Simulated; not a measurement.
# CH₂OS: a spread of methods and bases

Aim: run CH₂OS under a spread of inputs, and see what each costs and gives.

Computed with an electronic-structure code, Gaussian basis. Level: the settings change from run to run.

### 1 The relaxed structure

The geometry comes from an earlier relaxation with PBE0-D4 in a triple-zeta def2 set; it is a stationary point.

SMILES `OC=S`, 5 atoms, charge 0, spin multiplicity 1.

Atoms are counted from 1 here; the program's logs count them from 0.

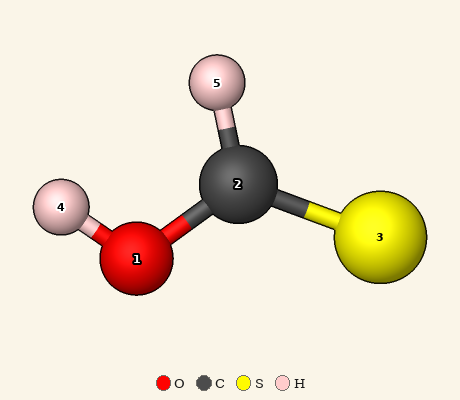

The structure; oxygen red, carbon dark grey, sulfur yellow, hydrogen pink; atoms are numbered from 1 in the order of the file.

### 2 BCCD(T)/aug-cc-pVDZ

This run has a grid of angular degree 11.

Contents of in.yaml:

```yaml
crystal:
  periodic: [false, false, false]
  atoms:
    - {symbol: O, position_ang: [-0.958142, -0.274054, 0.089890]}
    - {symbol: C, position_ang: [0.348212, -0.015020, 0.084096]}
    - {symbol: S, position_ang: [1.379182, -0.593167, 1.170248]}
    - {symbol: H, position_ang: [-1.386808, 0.173111, -0.649921]}
    - {symbol: H, position_ang: [0.667456, 0.635529, -0.735813]}
basis:
  gaussian: {orbitals: aug-cc-pVDZ, final_grid: {core_spheres: 5, valence_spheres: 4, degree: 11}}
hamiltonian: {xc: {name: HF}}
correlation: {method: bccd_t}
```

The run is started by

```
dft run in.yaml --threads 2 --pin off --events-out ev --progress --plain --max-ram 4352MiB
```

The program printed:

```text
Functional definition: HF
  name "HF"
  cite "Fock, Z. Phys. 61, 126 (1930) doi:10.1007/BF01340294"
  parent pbe
  exchange = exact_x
  correlation = 0
905 factors; integrals over basis functions are off by at most 7.7e-4 eV
mean field evaluation 1: about -13914.7786 eV, gradient 2.7e1 eV
mean field evaluation 2: about -13914.7793 eV, gradient 2.7e1 eV
mean field evaluation 4: about -13916.4854 eV, gradient 3.0e0 eV
mean field evaluation 8: about -13916.5222 eV, gradient 6.3e-4 eV
mean field evaluation 16: about -13916.5209 eV, gradient 2.4e-1 eV
mean field -13916.52221354 eV, -511.4227583899 hartree, gradient 2.1e-6 eV, S^2 0.000000; 0 other end points of the search recorded, 0 dependent functions left out
7 core orbitals not correlated: weight in the atoms' cores, before any rotation towards them, 1.000 or more for the frozen orbitals, at most 0.000 for the correlated occupied ones
reference -13916.52221354 eV, -511.4227583899 hartree; 9, 9 occupied and 75, 75 virtual orbitals, 905 factors
second order -12.97228273 eV of doubles, -0.00000000 eV of singles
cycle   1  -13.07745385 eV  change   -1.1e-1 eV  update   1.0e-1
cycle   2  -13.42663068 eV  change   -3.5e-1 eV  update   3.5e-2
cycle   3  -13.52775243 eV  change   -1.0e-1 eV  update   2.0e-2
cycle   4  -13.51586007 eV  change    1.2e-2 eV  update   6.2e-3
cycle   5  -13.50889258 eV  change    7.0e-3 eV  update   2.4e-3
cycle   6  -13.50909597 eV  change   -2.0e-4 eV  update   6.2e-4
cycle   7  -13.50887983 eV  change    2.2e-4 eV  update   3.1e-4
cycle   8  -13.50881672 eV  change    6.3e-5 eV  update   1.2e-4
cycle   9  -13.50887817 eV  change   -6.1e-5 eV  update   7.1e-5
cycle  10  -13.50891634 eV  change   -3.8e-5 eV  update   2.5e-5
cycle  11  -13.50891864 eV  change   -2.3e-6 eV  update   8.5e-6
perturbative correction -0.58588036 eV, -0.0215307061 hartree
Total energy: -13930.61701253 eV, -511.9407326993 hartree
```

Wall time 3.3 s (2 threads of Intel Xeon Platinum 8259CL at 2.50GHz, shared host); peak memory 0.37 GiB.

### 3 SPW92/6-31++G**

Changes to in.yaml since step 2:

```diff
@@ -9,4 +9,4 @@
 basis:
-  gaussian: {orbitals: aug-cc-pVDZ, final_grid: {core_spheres: 5, valence_spheres: 4, degree: 11}}
-hamiltonian: {xc: {name: HF}}
-correlation: {method: bccd_t}
+  gaussian: {orbitals: "6-31++G**"}
+hamiltonian: {xc: {name: SPW92}}
+output: {forces: true}
```

The command is unchanged.

The program printed (excerpt; [...] marks lines left out):

```text
Functional definition: SPW92
  name "SPW92"
  cite "Dirac, Proc. Camb. Phil. Soc. 26, 376 (1930) doi:10.1017/S0305004100016108"
  cite "Slater, Phys. Rev. 81, 385 (1951) doi:10.1103/PhysRev.81.385"
  cite "Perdew & Wang, Phys. Rev. B 45, 13244 (1992) doi:10.1103/PhysRevB.45.13244"
[...]
715 factors; their error is unknown
[...]
mean field -13889.40127535 eV, -510.4260822947 hartree, gradient 6.6e-5 eV, S^2 0.000000; 0 other end points of the search recorded, 0 dependent functions left out
[...]
reference -13889.40132899 eV, -510.4260842661 hartree; 16, 16 occupied and 57, 57 virtual orbitals, 715 factors
Total energy: -13889.40132899 eV, -510.4260842661 hartree
Atom 0 at    -0.958142    -0.274054     0.089890 Å, force     0.150258    -0.443412     0.658874 eV/Å
Atom 1 at     0.348212    -0.015020     0.084096 Å, force    -0.191609    -0.015705    -0.030214 eV/Å
Atom 2 at     1.379182    -0.593167     1.170248 Å, force     0.322532    -0.219738     0.393970 eV/Å
Atom 3 at    -1.386808     0.173111    -0.649921 Å, force    -0.423677     0.380588    -0.645663 eV/Å
Atom 4 at     0.667456     0.635529    -0.735813 Å, force     0.142496     0.298267    -0.376967 eV/Å
Dipole moment:    -0.354343     0.357761    -0.594993 e Å
```

Wall time 0.65 s (2 threads of Intel Xeon Platinum 8259CL at 2.50GHz, shared host).

Largest force 0.861 eV/Å, dipole 3.74 D.

### 4 B3LYP/def2-SVP

Set apart from the defaults: charge -1, multiplicity 2, high accuracy.

Changes to in.yaml since step 3:

```diff
@@ -9,4 +9,7 @@
 basis:
-  gaussian: {orbitals: "6-31++G**"}
-hamiltonian: {xc: {name: SPW92}}
+  gaussian: {orbitals: def2-SVP}
+total_charge: -1
+magnetization: {spin_polarized: true, initial_magnetization: 1}
+hamiltonian: {xc: {name: B3LYP}}
+accuracy: high
 output: {forces: true}
```

Launched as before.

The program printed (excerpt; [...] marks lines left out):

```text
Functional definition: B3LYP
  name "B3LYP"
  cite "Stephens, Devlin, Chabalowski & Frisch, J. Phys. Chem. 98, 11623 (1994) doi:10.1021/j100096a001"
  cite "Becke, Phys. Rev. A 38, 3098 (1988) doi:10.1103/PhysRevA.38.3098"
  cite "Lee, Yang & Parr, Phys. Rev. B 37, 785 (1988) doi:10.1103/PhysRevB.37.785"
  cite "Vosko, Wilk & Nusair, Can. J. Phys. 58, 1200 (1980) doi:10.1139/p80-159"
[...]
1186 factors; integrals over basis functions are off by at most 4.0e-9 eV
[...]
mean field -13944.76729537 eV, -512.4607460022 hartree, gradient 4.4e-8 eV, S^2 0.753595; 1 other end points of the search recorded, 0 dependent functions left out
[...]
reference -13944.76732772 eV, -512.4607471908 hartree; 17, 16 occupied and 39, 40 virtual orbitals, 1186 factors
Total energy: -13944.76732772 eV, -512.4607471908 hartree
Atom 0 at    -0.958142    -0.274054     0.089890 Å, force    -4.228333    -1.035342     0.293222 eV/Å
Atom 1 at     0.348212    -0.015020     0.084096 Å, force     1.452676     2.160918    -2.616800 eV/Å
Atom 2 at     1.379182    -0.593167     1.170248 Å, force     2.573044    -1.598645     2.927832 eV/Å
Atom 3 at    -1.386808     0.173111    -0.649921 Å, force     0.160922     0.092644    -0.085366 eV/Å
Atom 4 at     0.667456     0.635529    -0.735813 Å, force     0.041692     0.380425    -0.518888 eV/Å
Dipole moment:    -0.496169     0.238094    -0.466772 e Å
```

Run time: 3.5 s. Hardware: 2 threads of Intel Xeon Platinum 8259CL at 2.50GHz, shared host.

Largest force 4.363 eV/Å, ⟨S²⟩ 0.754.

### 5 BCCD(T)/6-31++G**

This run has unrestricted orbitals, correlated electrons set to outside_noble_gas, the search for lower states set to full.

Changes to in.yaml since step 4:

```diff
@@ -9,7 +9,6 @@
 basis:
-  gaussian: {orbitals: def2-SVP}
-total_charge: -1
-magnetization: {spin_polarized: true, initial_magnetization: 1}
-hamiltonian: {xc: {name: B3LYP}}
-accuracy: high
-output: {forces: true}
+  gaussian: {orbitals: "6-31++G**"}
+magnetization: {spin_polarized: true, initial_magnetization: 0}
+hamiltonian: {xc: {name: HF}}
+correlation: {method: bccd_t, electrons: outside_noble_gas}
+scf: {lower_state_search: full}
```

The command is unchanged.

The program printed (excerpt; [...] marks lines left out):

```text
Functional definition: HF
  name "HF"
  cite "Fock, Z. Phys. 61, 126 (1930) doi:10.1007/BF01340294"
  parent pbe
[...]
644 factors; integrals over basis functions are off by at most 1.2e-3 eV
[...]
mean field -13915.59264459 eV, -511.3885973612 hartree, gradient 1.7e-6 eV, S^2 0.000000; 3 other end points of the search recorded, 0 dependent functions left out
determinant -13915.59264459 eV, -511.3885973612 hartree, with singles and doubles -13928.30400876 eV, -511.8557313785 hartree
determinant -13913.51911885 eV, -511.3123966959 hartree, with singles and doubles -13925.29354099 eV, -511.7450987285 hartree
7 core orbitals not correlated: weight in the atoms' cores, before any rotation towards them, 1.000 or more for the frozen orbitals, at most 0.000 for the correlated occupied ones
reference -13915.59264459 eV, -511.3885973612 hartree; 9, 9 occupied and 57, 57 virtual orbitals, 644 factors
second order -12.13822514 eV of doubles, -0.00000000 eV of singles
cycle   1  -12.66321069 eV  change   -2.9e-1 eV  update   3.2e-2
[...]
cycle   9  -12.68350744 eV  change    2.3e-6 eV  update   1.7e-5
perturbative correction -0.51463466 eV, -0.0189124751 hartree
Total energy: -13928.79078669 eV, -511.8736201373 hartree
```

Run time: 7.5 s. Hardware: 2 threads of Intel Xeon Platinum 8259CL at 2.50GHz, shared host; peak memory 0.39 GiB.

⟨S²⟩ 0.000.

### 6 wPBEh/aug-cc-pVDZ

This run has a grid of angular degree 11, a point charge of -1.00 e beside it, the search for lower states set to full.

Changes to in.yaml since step 5:

```diff
@@ -9,6 +9,5 @@
 basis:
-  gaussian: {orbitals: "6-31++G**"}
-magnetization: {spin_polarized: true, initial_magnetization: 0}
-hamiltonian: {xc: {name: HF}}
-correlation: {method: bccd_t, electrons: outside_noble_gas}
+  gaussian: {orbitals: aug-cc-pVDZ, final_grid: {core_spheres: 5, valence_spheres: 4, degree: 11}, point_charges: [{charge: -1.00, position_ang: [4.913, -0.078, -0.527]}]}
+hamiltonian: {xc: {name: wPBEh}}
 scf: {lower_state_search: full}
+output: {forces: true}
```

Launched as before.

The program printed (excerpt; [...] marks lines left out):

```text
Functional definition: wPBEh
  name "wPBEh"
  cite "Heyd, Scuseria & Ernzerhof, J. Chem. Phys. 118, 8207 (2003) doi:10.1063/1.1564060"
  cite "Krukau, Vydrov, Izmaylov & Scuseria, J. Chem. Phys. 125, 224106 (2006) doi:10.1063/1.2404663"
  cite "Heyd & Scuseria, J. Chem. Phys. 120, 7274 (2004) doi:10.1063/1.1668634"
  cite "Ernzerhof & Perdew, J. Chem. Phys. 109, 3313 (1998) doi:10.1063/1.476928"
  cite "Perdew, Burke & Ernzerhof, Phys. Rev. Lett. 77, 3865 (1996) doi:10.1103/PhysRevLett.77.3865"
  parent pbe
[...]
905 factors; integrals over basis functions are off by at most 5.6e-4 eV
127 factors; integrals over basis functions are off by at most 1.8e-6 eV
[...]
mean field -13945.36974298 eV, -512.4828855432 hartree, gradient 5.3e-5 eV, S^2 0.000000; 0 other end points of the search recorded, 0 dependent functions left out
[...]
reference -13945.36981473 eV, -512.4828881801 hartree; 16, 16 occupied and 75, 75 virtual orbitals, 905 factors
Total energy: -13945.36981473 eV, -512.4828881801 hartree
Atom 0 at    -0.958142    -0.274054     0.089890 Å, force    -0.809206    -0.268013     0.120126 eV/Å
Atom 1 at     0.348212    -0.015020     0.084096 Å, force     0.491512     0.136785     0.042650 eV/Å
Atom 2 at     1.379182    -0.593167     1.170248 Å, force     0.128344    -0.103130     0.219985 eV/Å
Atom 3 at    -1.386808     0.173111    -0.649921 Å, force    -0.044917     0.062064    -0.143558 eV/Å
Atom 4 at     0.667456     0.635529    -0.735813 Å, force     0.232894     0.151740    -0.176388 eV/Å
Dipole moment:    -0.057103     0.345341    -0.600114 e Å
```

It took 1.5 s on 2 threads of Intel Xeon Platinum 8259CL at 2.50GHz, shared host.

Largest force 0.861 eV/Å, dipole 3.34 D.

### 7 revPBE/def2-SVP

Options: multiplicity 3, finite nuclei.

Changes to in.yaml since step 6:

```diff
@@ -9,5 +9,5 @@
 basis:
-  gaussian: {orbitals: aug-cc-pVDZ, final_grid: {core_spheres: 5, valence_spheres: 4, degree: 11}, point_charges: [{charge: -1.00, position_ang: [4.913, -0.078, -0.527]}]}
-hamiltonian: {xc: {name: wPBEh}}
-scf: {lower_state_search: full}
+  gaussian: {orbitals: def2-SVP, nuclear_model: gaussian}
+magnetization: {spin_polarized: true, initial_magnetization: 2}
+hamiltonian: {xc: {name: revPBE}}
 output: {forces: true}
```

Launched as before.

The program printed (excerpt; [...] marks lines left out):

```text
Functional definition: revPBE
  name "revPBE"
  cite "Zhang & Yang, Phys. Rev. Lett. 80, 890 (1998) doi:10.1103/PhysRevLett.80.890"
  cite "Perdew, Burke & Ernzerhof, Phys. Rev. Lett. 77, 3865 (1996) doi:10.1103/PhysRevLett.77.3865"
[...]
622 factors; their error is unknown
[...]
mean field -13939.70003573 eV, -512.2745276451 hartree, gradient 1.8e-5 eV, S^2 2.003618; 4 other end points of the search recorded, 0 dependent functions left out
[...]
reference -13939.70006012 eV, -512.2745285413 hartree; 17, 15 occupied and 39, 41 virtual orbitals, 622 factors
Total energy: -13939.70006012 eV, -512.2745285413 hartree
Atom 0 at    -0.958142    -0.274054     0.089890 Å, force    -2.765812    -1.029724     0.683094 eV/Å
Atom 1 at     0.348212    -0.015020     0.084096 Å, force    -0.861577     2.200088    -3.300707 eV/Å
Atom 2 at     1.379182    -0.593167     1.170248 Å, force     2.937904    -1.588475     3.012873 eV/Å
Atom 3 at    -1.386808     0.173111    -0.649921 Å, force    -0.053436     0.170300    -0.251890 eV/Å
Atom 4 at     0.667456     0.635529    -0.735813 Å, force     0.742922     0.247812    -0.143371 eV/Å
Dipole moment:    -0.136957     0.224199    -0.349725 e Å
```

It took 2.3 s on 2 threads of Intel Xeon Platinum 8259CL at 2.50GHz, shared host.

Largest force 4.498 eV/Å, dipole 2.10 D, ⟨S²⟩ 2.004.

### 8 wB97X-V/6-31G*

Options: unrestricted orbitals, a grid of angular degree 11, the search for lower states set to light.

Changes to in.yaml since step 7:

```diff
@@ -9,5 +9,5 @@
 basis:
-  gaussian: {orbitals: def2-SVP, nuclear_model: gaussian}
-magnetization: {spin_polarized: true, initial_magnetization: 2}
-hamiltonian: {xc: {name: revPBE}}
-output: {forces: true}
+  gaussian: {orbitals: "6-31G*", final_grid: {core_spheres: 5, valence_spheres: 4, degree: 11}}
+magnetization: {spin_polarized: true, initial_magnetization: 0}
+hamiltonian: {xc: {name: wB97X-V}}
+scf: {lower_state_search: light}
```

Launched as before.

The program printed (excerpt; [...] marks lines left out):

```text
Functional definition: wB97X-V
  name "wB97X-V"
  cite "Mardirossian & Head-Gordon, Phys. Chem. Chem. Phys. 16, 9904 (2014) doi:10.1039/C3CP54374A"
  cite "Becke, J. Chem. Phys. 107, 8554 (1997) doi:10.1063/1.475007"
  cite "Vydrov & Van Voorhis, J. Chem. Phys. 133, 244103 (2010) doi:10.1063/1.3521275"
[...]
      + integral(e_c_pw_opposite_spin*poly(b97_u_opposite, cos0, cos1)) + vv10(b, c)
502 factors; integrals over basis functions are off by at most 1.6e-3 eV
131 factors; integrals over basis functions are off by at most 4.3e-6 eV
[...]
mean field -13947.85133514 eV, -512.5740823731 hartree, gradient 4.3e-5 eV, S^2 0.000000; 0 other end points of the search recorded, 0 dependent functions left out
reference -13947.85133435 eV, -512.5740823440 hartree; 16, 16 occupied and 37, 37 virtual orbitals, 502 factors
Total energy: -13947.85133435 eV, -512.5740823440 hartree
```

Run time: 1.6 s. Hardware: 2 threads of Intel Xeon Platinum 8259CL at 2.50GHz, shared host.

⟨S²⟩ 0.000.

### 9 r2SCAN/def2-SVPD

This run has D3(BJ) with three-body dispersion, relativity set to scalar, high accuracy.

Changes to in.yaml since step 8:

```diff
@@ -9,5 +9,5 @@
 basis:
-  gaussian: {orbitals: "6-31G*", final_grid: {core_spheres: 5, valence_spheres: 4, degree: 11}}
-magnetization: {spin_polarized: true, initial_magnetization: 0}
-hamiltonian: {xc: {name: wB97X-V}}
-scf: {lower_state_search: light}
+  gaussian: {orbitals: def2-SVPD}
+hamiltonian: {xc: {name: r2SCAN}, dispersion: d3bjatm, pseudopotentials: {relativity: scalar}}
+accuracy: high
+output: {forces: true}
```

Launched as before.

The program printed (excerpt; [...] marks lines left out):

```text
Functional definition: r2SCAN
  name "r2SCAN"
  cite "Furness, Kaplan, Ning, Perdew & Sun, J. Phys. Chem. Lett. 11, 8208 (2020) doi:10.1021/acs.jpclett.0c02405"
  cite "Furness, Kaplan, Ning, Perdew & Sun, J. Phys. Chem. Lett. 11, 9248 (2020) doi:10.1021/acs.jpclett.0c03077"
  parent r2scan
[...]
1655 factors; integrals over basis functions are off by at most 3.9e-9 eV
[...]
mean field -13971.54725985 eV, -513.4448915445 hartree, gradient 2.4e-8 eV, S^2 0.000000; 0 other end points of the search recorded, 0 dependent functions left out
[...]
reference -13971.54726080 eV, -513.4448915794 hartree; 16, 16 occupied and 70, 70 virtual orbitals, 1655 factors
Total energy: -13971.56621397 eV, -513.4455880959 hartree
Relativity: scalar
Atom 0 at    -0.958142    -0.274054     0.089890 Å, force    -0.219565    -0.142833     0.139370 eV/Å
Atom 1 at     0.348212    -0.015020     0.084096 Å, force    -0.108294     0.081307    -0.142771 eV/Å
Atom 2 at     1.379182    -0.593167     1.170248 Å, force     0.400508    -0.242603     0.447043 eV/Å
Atom 3 at    -1.386808     0.173111    -0.649921 Å, force    -0.137181     0.093498    -0.167619 eV/Å
Atom 4 at     0.667456     0.635529    -0.735813 Å, force     0.064532     0.210631    -0.276023 eV/Å
Dipole moment:    -0.383858     0.343471    -0.583102 e Å
```

It took 5 s on 2 threads of Intel Xeon Platinum 8259CL at 2.50GHz, shared host.

Largest force 0.647 eV/Å, dipole 3.74 D.

### 10 HSE06/6-31G*

This run has D3(BJ) dispersion.

Changes to in.yaml since step 9:

```diff
@@ -9,5 +9,3 @@
 basis:
-  gaussian: {orbitals: def2-SVPD}
-hamiltonian: {xc: {name: r2SCAN}, dispersion: d3bjatm, pseudopotentials: {relativity: scalar}}
-accuracy: high
-output: {forces: true}
+  gaussian: {orbitals: "6-31G*"}
+hamiltonian: {xc: {name: HSE06}, dispersion: d3bj}
```

The command is unchanged.

The program printed (excerpt; [...] marks lines left out):

```text
Functional definition: HSE06
  name "HSE06"
  cite "Heyd, Scuseria & Ernzerhof, J. Chem. Phys. 118, 8207 (2003) doi:10.1063/1.1564060"
  cite "Krukau, Vydrov, Izmaylov & Scuseria, J. Chem. Phys. 125, 224106 (2006) doi:10.1063/1.2404663"
  cite "Heyd & Scuseria, J. Chem. Phys. 120, 7274 (2004) doi:10.1063/1.1668634"
  cite "Ernzerhof & Perdew, J. Chem. Phys. 109, 3313 (1998) doi:10.1063/1.476928"
  cite "Perdew, Burke & Ernzerhof, Phys. Rev. Lett. 77, 3865 (1996) doi:10.1103/PhysRevLett.77.3865"
  parent pbe
[...]
  # The whole range is PBE's own exchange, as in plane waves. The composition of these papers is wPBEh.
[...]
502 factors; integrals over basis functions are off by at most 1.6e-3 eV
57 factors; integrals over basis functions are off by at most 3.1e-7 eV
[...]
mean field -13943.12562642 eV, -512.4004157810 hartree, gradient 2.3e-5 eV, S^2 0.000000; 0 other end points of the search recorded, 0 dependent functions left out
reference -13943.12564959 eV, -512.4004166325 hartree; 16, 16 occupied and 37, 37 virtual orbitals, 502 factors
Total energy: -13943.17252892 eV, -512.4021394160 hartree
```

It took 0.7 s on 2 threads of Intel Xeon Platinum 8259CL at 2.50GHz, shared host.

### 11 The runs in one table

| level | charge | multiplicity | geometry | functions | energy (eV) | time |
| --- | --- | --- | --- | --- | --- | --- |
| BCCD(T)/aug-cc-pVDZ | 0 | 1 | relaxed | 91 | -13930.617 | 3.3 s |
| SPW92/6-31++G** | 0 | 1 | relaxed | 73 | -13889.401 | 0.65 s |
| B3LYP/def2-SVP | -1 | 2 | relaxed | 56 | -13944.767 | 3.5 s |
| BCCD(T)/6-31++G** | 0 | 1 | relaxed | 73 | -13928.791 | 7.5 s |
| wPBEh/aug-cc-pVDZ | 0 | 1 | relaxed, point charge | 91 | -13945.370 | 1.5 s |
| revPBE/def2-SVP | 0 | 3 | relaxed | 56 | -13939.700 | 2.3 s |
| wB97X-V/6-31G* | 0 | 1 | relaxed | 53 | -13947.851 | 1.6 s |
| r2SCAN/def2-SVPD | 0 | 1 | relaxed | 86 | -13971.566 | 5 s |
| HSE06/6-31G* | 0 | 1 | relaxed | 53 | -13943.173 | 0.7 s |

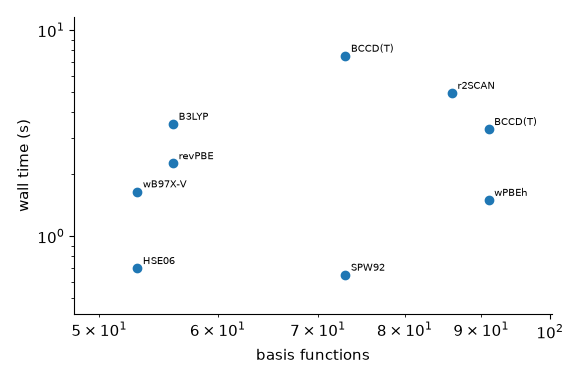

Wall time against the number of basis functions (shared host).

### 12 Summary of results

```
                                         quantity                     value
                                             runs                         9
                                         quickest   SPW92/6-31++G**, 0.65 s
                                          slowest  BCCD(T)/6-31++G**, 7.5 s
spread of total energies, same state and geometry                   82.2 eV
                  dipole, same state and geometry            3.74 to 3.74 D
```

In words: BCCD(T)/6-31++G** took 12 times as long as SPW92/6-31++G**. The jobs differ in tasks and options as well as level. Total energies at one charge and spin differ by 82 eV between levels, so only differences within one level mean anything. Some of these runs are scalar-relativistic and others not, which shifts the totals of all-electron atoms past neon by eV; core potentials, where a basis has them, take the core out of the total altogether. At the PBE0-D4/def2-TZVP geometry and in the same state, runs without warnings or point charges leave forces up to 0.86 eV/Å (SPW92/6-31++G**).
